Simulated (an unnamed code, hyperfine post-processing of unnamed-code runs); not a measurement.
# MnCu2SiSe4: paramagnetic NMR shifts, part 2 of 2

How far does Mn shift the 29Si, 77Se and 63Cu resonances of MnCu2SiSe4 at 320 K?

DFT, PBEsol+U, plane-wave PAW, default files, collinear spin, scalar-relativistic.

So far: The structure; All moments parallel.

**3. Spin flips**

Above the ordering point the moments are not free: their couplings set the Weiss constant, which scales every shift. Reversing one ion measures these couplings, and shows at once how much of each shift that ion sends.

input.yaml reads:

```yaml
crystal:
  lattice:
    - [7.94395, 0.0, 0.0]
    - [0.0, 6.783268, 0.0]
    - [0.0, 0.0, 6.566896]
  atoms:
    - { symbol: Se, position: [0.5, 0.3020531782, 0.8580224512] }
    - { symbol: Se, position: [0.0, 0.6979468218, 0.3580224512] }
    - { symbol: Se, position: [0.7668315247, 0.8413818093, 0.8786958463] }
    - { symbol: Se, position: [0.7331684753, 0.1586181907, 0.3786958463] }
    - { symbol: Se, position: [0.2668315247, 0.1586181907, 0.3786958463] }
    - { symbol: Se, position: [0.2331684753, 0.8413818093, 0.8786958463] }
    - { symbol: Se, position: [0.5, 0.6512328659, 0.4013353083] }
    - { symbol: Se, position: [0.0, 0.3487671341, 0.9013353083] }
    - { symbol: Cu, position: [0.7484864091, 0.8248777096, 0.5129521779] }
    - { symbol: Cu, position: [0.7515135909, 0.1751222904, 0.0129521779] }
    - { symbol: Cu, position: [0.2484864091, 0.1751222904, 0.0129521779] }
    - { symbol: Cu, position: [0.2515135909, 0.8248777096, 0.5129521779] }
    - { symbol: Mn, position: [0.5, 0.6520880312, 0.0056578427], spin: -4.4 }
    - { symbol: Mn, position: [0.0, 0.3479119688, 0.5056578427], spin: 4.4 }
    - { symbol: Si, position: [0.5, 0.3248017894, 0.5041893494] }
    - { symbol: Si, position: [0.0, 0.6751982106, 1.0041893494] }
magnetization:
  spin_polarized: true
kpoints:
  mp_grid: { grid: [3, 3, 3] }
scf:
  lower_state_search: "off"
  occupations: { method: fermi_dirac, width: 0.02 }
hamiltonian:
  xc: pbesol
  hubbard: [{ species: Mn, l: d, u_eff: 3.9 }]
output:
  efg:
    contact_densities: true
    quadrupole_moments_barn: { Cu: -0.22, Mn: 0.33 }
  forces: false
```

On the command line:

```
$ dft run input.yaml --threads 4 --pin off --max-ram 8192MiB --backend cpu --events-out ev --progress --plain --runs-dir out
```

The program printed:

```text
[a pick of lines, long numbers rounded; other set-up, energy and force rows are left out]
[...]
atom   1  Se V_zz =   +25.138689   η = 0.0173   by run symmetry: allowed
[...]
atom   2  Se V_zz =   +25.137584   η = 0.0173   by run symmetry: allowed
[...]
atom   3  Se V_zz =   +22.377067   η = 0.0182   by run symmetry: allowed
[...]
atom   4  Se V_zz =   +22.376914   η = 0.0182   by run symmetry: allowed
[...]
atom   5  Se V_zz =   +22.376914   η = 0.0182   by run symmetry: allowed
[...]
atom   6  Se V_zz =   +22.377067   η = 0.0182   by run symmetry: allowed
[...]
atom   7  Se V_zz =   +23.107542   η = 0.1749   by run symmetry: allowed
[...]
atom   8  Se V_zz =   +23.107820   η = 0.1749   by run symmetry: allowed
[...]
atom   9  Cu V_zz =    -1.368999   η = 0.8094   by run symmetry: allowed   C_q = +7.2825 MHz
[...]
atom  10  Cu V_zz =    -1.369006   η = 0.8094   by run symmetry: allowed   C_q = +7.2825 MHz
[...]
atom  11  Cu V_zz =    -1.369006   η = 0.8094   by run symmetry: allowed   C_q = +7.2825 MHz
[...]
atom  12  Cu V_zz =    -1.368999   η = 0.8094   by run symmetry: allowed   C_q = +7.2825 MHz
[...]
atom  13  Mn V_zz =    +1.305684   η = 0.2891   by run symmetry: allowed   C_q = +10.4185 MHz
[...]
atom  14  Mn V_zz =    +1.305696   η = 0.2887   by run symmetry: allowed   C_q = +10.4186 MHz
[...]
atom  15  Si V_zz =    +0.304839   η = 0.5565   by run symmetry: allowed
[...]
atom  16  Si V_zz =    +0.305425   η = 0.5557   by run symmetry: allowed
[...]
Occupation matrices written to <dir>
```

The job ended after 51 s (4 threads of Arm Neoverse V2, shared host; peak memory 1.9 GiB).

The parallel state has -78732.0351 eV at zero smearing. Each flip reverses one ion with all its periodic images. It gives an energy and, by half the change of the contact field, the share of that set of ions in each shift at 320 K (ppm; atoms of one site can get unlike shares):

```
atom reversed  energy (eV)  change (meV)           Si         Se(1)         Se(2)         Se(3)           Cu
         Mn13  -78732.0371          -1.9  2820 / 5550  3260 / 15300  1490 / 25600  5810 / 20900  5480 / 6370
```

In mean-field theory Θ = ΔE (S + 1) / (6 S k_B): Θ = -5 K. Couplings between an ion and its own images are missing, and in this cell images lie no farther than 1.2 times the shortest distance between magnetic ions, so couplings that may matter are lost and this Θ is not relied on. Θ = 0 is used for the shifts.

**4. Other levels of theory**

Spin transfer to the ligands hangs on how far the functional delocalises the open shell, so other levels show how much the fields depend on it.

Contact fields (T) with all moments parallel; times on 4 threads of Arm Neoverse V2, shared host.

```
              level  moment (μB)  time    Si  Se(1)  Se(2)  Se(3)    Cu
PBEsol +U Mn 3.9 eV        10.00  47 s  1.71   3.80   5.53   5.45  2.42
  PBEsol +U Mn 3 eV        10.00  46 s  1.85   4.16   6.12   6.01  2.58
  PBEsol +U Mn 5 eV        10.00  41 s  1.58   3.36   4.85   4.80  2.24
```

**5. From fields to shifts**

The shift is δ = B · g μB (S + 1) / (3 k_B (T − Θ)) with g = 2; at 320 K and Θ = 0 K one tesla gives 4898 ppm. The anisotropy is a sum over point dipoles on the Mn ions, scaled alike; on atoms bound to Mn, spin in their own p shell adds an anisotropy that this leaves out.

```
 site  nucleus  δ_iso (ppm)  reduced anisotropy (ppm)  asymmetry
   Si     29Si         8380                      -537       0.77
Se(1)     77Se        18600                      2400       0.09
Se(2)     77Se        27100                      2370       0.16
Se(3)     77Se        26700                      2740       0.21
   Cu     63Cu        11800                       362       0.62
```

The reduced anisotropy is δ_zz − δ_iso, with zz the principal value farthest from δ_iso. The Weiss constant adds its own doubt: exchange couplings from semilocal functionals with a U can miss even their sign, and a Θ lower by 100 K would lower every shift by 24 %.

29Si MAS at 9.4 T (79.6 MHz), 20 kHz, 320 K; contact and dipolar shift alone, no orbital or quadrupolar part; lines under 1.5 % of the strongest are left out. NMR lines, with heights relative to the strongest:

```
position (ppm)      label  intensity
        7623.0      Si -3        2.6
        7874.4      Si -2         14
        8125.7      Si -1         41
        8377.0  Si centre        100
        8628.4      Si +1         52
        8879.7      Si +2         10
        9131.0      Si +3        1.9
```

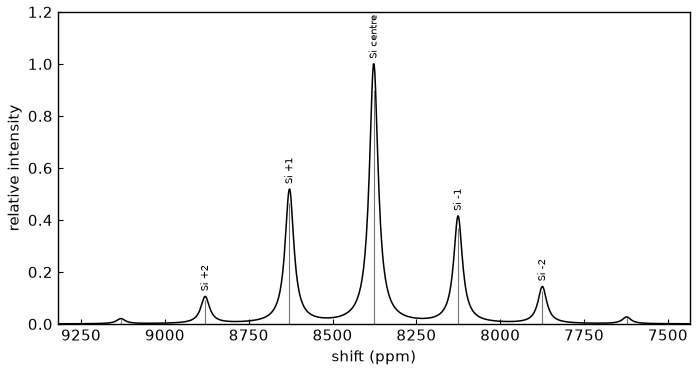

The NMR spectrum, broadened with Lorentzians of width 31 ppm; bars mark the lines.

**6. Summary of results**

| Item | Value |
| --- | --- |
| spin of Mn | 2.50 |
| Weiss constant, mean field (rough, not used) | -5 K |
| 29Si contact shift at 320 K, Θ = 0 K | 8380 ppm |
| 77Se contact shift at 320 K, Θ = 0 K | 18600, 27100, 26700 ppm |
| 63Cu contact shift at 320 K, Θ = 0 K | 11800 ppm |

What this shows: At 320 K the Mn moments shift 29Si on Si by 8380 ppm, 77Se on Se(1) by 18600 ppm, 77Se on Se(2) by 27100 ppm, 77Se on Se(3) by 26700 ppm and 63Cu on Cu by 11800 ppm, scaled with a pure Curie law. No measured Weiss constant is at hand, and the one from single flips is too rough to scale with, so the shifts are given for a pure Curie law; each 30 K of Θ would move them by about 9 %. Over the levels shown that keep the moment, the field at Si runs from 1.58 T (PBEsol +U Mn 5 eV) to 1.85 T (PBEsol +U Mn 3 eV). 2 further runs of this session (trial settings, or flips that did not finish) are not shown. All this holds only well above the ordering temperature and the strongest exchange, neither of which is computed. The orbital (chemical) shift and the pseudocontact shift from g anisotropy are not included. For anions bound to the magnetic ion the point-dipole anisotropy lacks the spin in their own p orbitals, and their lines are broad and relax fast. The dipole sum is for a spherical crystallite; bulk susceptibility, which broadens real lines, and quadrupolar couplings are left out.

[Logs are printed without paths, hosts, clocks, repeated set-up lines and the standing remarks that a program may print on its own settings, such as how far it seeks lower states.]

[Hosts, paths, dates, database ids (printed as entryN), source tags and the programs' standing remarks are cut or masked in the printed files.]
